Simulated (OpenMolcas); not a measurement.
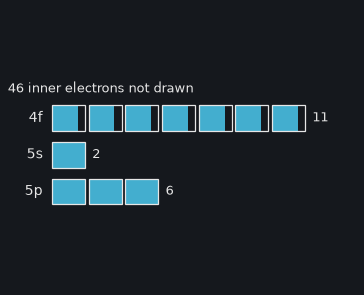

**Figure 1.** The outer shells of the leading configuration of the lowest level: a box for each of the 2l + 1 orbitals, shaded by the share of the shell that is filled, with the electron count at the right.

Multiconfigurational calculation for Er³⁺ (part 1 of 2)

Er³⁺, among 7 point charges of −0.5 e at 2.25 Å, pentagonal bipyramid (D5h), axial distortion 0.88, whose field is part of the energies. Computed at this level: state-averaged CASSCF, active space 11 electrons in the shell 4f, basis ANO-RCC-VDZP, DKH2 scalar Hamiltonian, spin-orbit coupling by RASSI with atomic mean-field integrals (OpenMolcas).

### The program's output (extracts)
```
--- SEWARD ---
Basis set label: ER.ANO-RCC...7S6P4D2F1G.

      Electronic valence basis set:
      ------------------
      Associated Effective Charge  68.000000 au
      Associated Actual Charge     68.000000 au
      Nuclear Model: Point charge

      Shell  nPrim  nBasis  Cartesian Spherical Contaminant
         s      25       7        X
         p      22       6        X
         d      15       4                 X
         f      11       2                 X
         g       4       1                 X
                  Relativistic Douglas-Kroll-Hess integrals:
                    - DKH order of Hamiltonian: 2
                    - DKH order of Properties : 0
                  Atomic mean-field integrals
--- RASSCF ---
Wave function specifications:
      -----------------------------

      Number of closed shell electrons          54
      Number of electrons in active shells      11
      Max number of holes in RAS1 space          0
      Max nr of electrons in RAS3 space          0
      Number of inactive orbitals               27
      Number of active orbitals                  7
      Number of secondary orbitals              34
      Spin quantum number                      1.5
      State symmetry                             1
Orbital specifications:
      -----------------------

      Symmetry species                           1
                                                 a
      Frozen orbitals                            0
      Inactive orbitals                         27
      Active orbitals                            7
      RAS1 orbitals                              0
      RAS2 orbitals                              7
      RAS3 orbitals                              0
      Secondary orbitals                        34
      Deleted orbitals                           0
      Number of basis functions                 68
      Number of CSFs                            35
      Number of root(s) required                35
      Iter CI   SX   CI       RASSCF       Energy    max ROT     max BLB   max BLB  Level Ln srch  Step   QN
          iter iter root      energy       change     param      element    value   shift minimum  type update
 Nr of preliminary CI iterations:   1
      Total energies have been shifted. Add               -13000.00 au
        1   1    7    0   -75.27828093    0.00E+00  -6.60E-02   31  56 1  3.69E-01*  0.00   0.00    SX    NO
        2   1    8    0   -75.31050962   -3.22E-02*  7.16E-02   29  54 1 -3.65E-01*  0.06   0.00    SX    NO
        3   1    8    0   -75.29865947    1.19E-02*  7.14E-02   31  56 1  3.95E-01*  0.00   0.00    SX    NO
        4   1    8    0   -75.30231267   -3.65E-03* -7.25E-02   33  58 1 -3.73E-01*  0.08   0.00    SX    NO
        5   1    8    0   -75.29297834    9.33E-03*  3.95E-02   33  58 1  4.05E-01*  0.00   0.50    SX   YES
        6   1    7    0   -75.42908289   -1.36E-01*  3.27E-03   29  54 1 -3.05E-02*  0.00   0.92    QN   YES
        7   1    6    0   -75.42996566   -8.83E-04* -5.85E-04   29  54 1  5.87E-03*  0.00   0.86    QN   YES
        8   1    5    0   -75.42999260   -2.69E-05*  2.93E-05   25  40 1  1.52E-04*  0.00   1.02    QN   YES
        9   1    4    0   -75.42999265   -5.07E-08* -4.01E-06   25  40 1  2.28E-05   0.00   1.11    QN   YES
       10   1    3    0   -75.42999265   -7.37E-10  -5.73E-07   24  36 1  6.39E-07   0.00   1.01    QN   YES
      Convergence after 10 iterations
       11   1    3    0   -75.42999265    3.64E-12  -5.73E-07   34  47 1 -1.26E-07   0.00   1.01    QN   YES
      Natural orbitals and occupation numbers for root  1
      sym 1:   1.730795   1.500001   1.500007   1.538410   1.499993   1.730795   1.499999
      Natural orbitals and occupation numbers for root  2
      sym 1:   1.730795   1.499999   1.499993   1.538410   1.500007   1.730795   1.500001
      Natural orbitals and occupation numbers for root  3
      sym 1:   1.500000   1.500000   2.000000   1.000000   2.000000   1.500000   1.500000
::    RASSCF root number  1 Total energy: -13075.51297789
::    RASSCF root number  2 Total energy: -13075.51297789
::    RASSCF root number  3 Total energy: -13075.51293250
::    RASSCF root number  4 Total energy: -13075.51293248
::    RASSCF root number  5 Total energy: -13075.51283047
::    RASSCF root number  6 Total energy: -13075.51283047
::    RASSCF root number  7 Total energy: -13075.51272031
::    RASSCF root number  8 Total energy: -13075.51272031
::    RASSCF root number  9 Total energy: -13075.51267628
::    RASSCF root number 10 Total energy: -13075.51267628
::    RASSCF root number 11 Total energy: -13075.51266734
::    RASSCF root number 12 Total energy: -13075.51210940
::    RASSCF root number 13 Total energy: -13075.51210940
::    RASSCF root number 14 Total energy: -13075.43036882
::    RASSCF root number 15 Total energy: -13075.43036882
::    RASSCF root number 16 Total energy: -13075.43008993
::    RASSCF root number 17 Total energy: -13075.43008993
::    RASSCF root number 18 Total energy: -13075.43000603
::    RASSCF root number 19 Total energy: -13075.42982673
::    RASSCF root number 20 Total energy: -13075.42982673
::    RASSCF root number 21 Total energy: -13075.42941108
::    RASSCF root number 22 Total energy: -13075.38329446
::    RASSCF root number 23 Total energy: -13075.38312666
::    RASSCF root number 24 Total energy: -13075.38312666
::    RASSCF root number 25 Total energy: -13075.38298587
::    RASSCF root number 26 Total energy: -13075.38298587
::    RASSCF root number 27 Total energy: -13075.38234459
::    RASSCF root number 28 Total energy: -13075.38234459
::    RASSCF root number 29 Total energy: -13075.38215251
::    RASSCF root number 30 Total energy: -13075.38215251
--- RASSCF ---
Wave function specifications:
      -----------------------------

      Number of closed shell electrons          54
      Number of electrons in active shells      11
      Max number of holes in RAS1 space          0
      Max nr of electrons in RAS3 space          0
      Number of inactive orbitals               27
      Number of active orbitals                  7
      Number of secondary orbitals              34
      Spin quantum number                      0.5
      State symmetry                             1
Orbital specifications:
      -----------------------

      Symmetry species                           1
                                                 a
      Frozen orbitals                            0
      Inactive orbitals                         27
      Active orbitals                            7
      RAS1 orbitals                              0
      RAS2 orbitals                              7
      RAS3 orbitals                              0
      Secondary orbitals                        34
      Deleted orbitals                           0
      Number of basis functions                 68
      Number of CSFs                           112
      Number of root(s) required               112
      Iter CI   SX   CI       RASSCF       Energy    max ROT     max BLB   max BLB  Level Ln srch  Step   QN
          iter iter root      energy       change     param      element    value   shift minimum  type update
 Nr of preliminary CI iterations:   1
        1   1    0    0-13075.30509066    0.00E+00   0.00E+00   30  55 1 -1.16E-02*  0.00   0.00    SX    NO
      Natural orbitals and occupation numbers for root  1
      sym 1:   1.605653   1.563038   1.546863   1.605653   1.546863   1.568890   1.563038
      Natural orbitals and occupation numbers for root  2
      sym 1:   1.605653   1.563038   1.546864   1.605653   1.546864   1.568890   1.563038
      Natural orbitals and occupation numbers for root  3
      sym 1:   1.577312   1.580730   1.590662   1.502592   1.590662   1.577312   1.580730
::    RASSCF root number  1 Total energy: -13075.43154201
::    RASSCF root number  2 Total energy: -13075.43154197
::    RASSCF root number  3 Total energy: -13075.43144082
::    RASSCF root number  4 Total energy: -13075.43144082
::    RASSCF root number  5 Total energy: -13075.43144064
::    RASSCF root number  6 Total energy: -13075.43142773
::    RASSCF root number  7 Total energy: -13075.43142773
::    RASSCF root number  8 Total energy: -13075.43140231
::    RASSCF root number  9 Total energy: -13075.43140231
::    RASSCF root number 10 Total energy: -13075.43139422
::    RASSCF root number 11 Total energy: -13075.43139422
::    RASSCF root number 12 Total energy: -13075.40480856
::    RASSCF root number 13 Total energy: -13075.40480856
::    RASSCF root number 14 Total energy: -13075.40443098
::    RASSCF root number 15 Total energy: -13075.40443098
::    RASSCF root number 16 Total energy: -13075.40440211
::    RASSCF root number 17 Total energy: -13075.40438255
::    RASSCF root number 18 Total energy: -13075.40438255
::    RASSCF root number 19 Total energy: -13075.40436620
::    RASSCF root number 20 Total energy: -13075.40436620
::    RASSCF root number 21 Total energy: -13075.39037806
::    RASSCF root number 22 Total energy: -13075.39037806
::    RASSCF root number 23 Total energy: -13075.39031601
::    RASSCF root number 24 Total energy: -13075.39031601
::    RASSCF root number 25 Total energy: -13075.39027946
::    RASSCF root number 26 Total energy: -13075.39027940
::    RASSCF root number 27 Total energy: -13075.39020756
::    RASSCF root number 28 Total energy: -13075.39020756
::    RASSCF root number 29 Total energy: -13075.39012000
::    RASSCF root number 30 Total energy: -13075.39011999
```

(Continued in part 2.) Outcome of the run: converged.

Time and hardware: the OpenMolcas run behind this needed 35 s of wall time on one thread (processor not recorded). Command: `OMP_NUM_THREADS=1 MOLCAS_MEM=2252 MOLCAS_PROJECT=a pymolcas a.inp > a.log`.
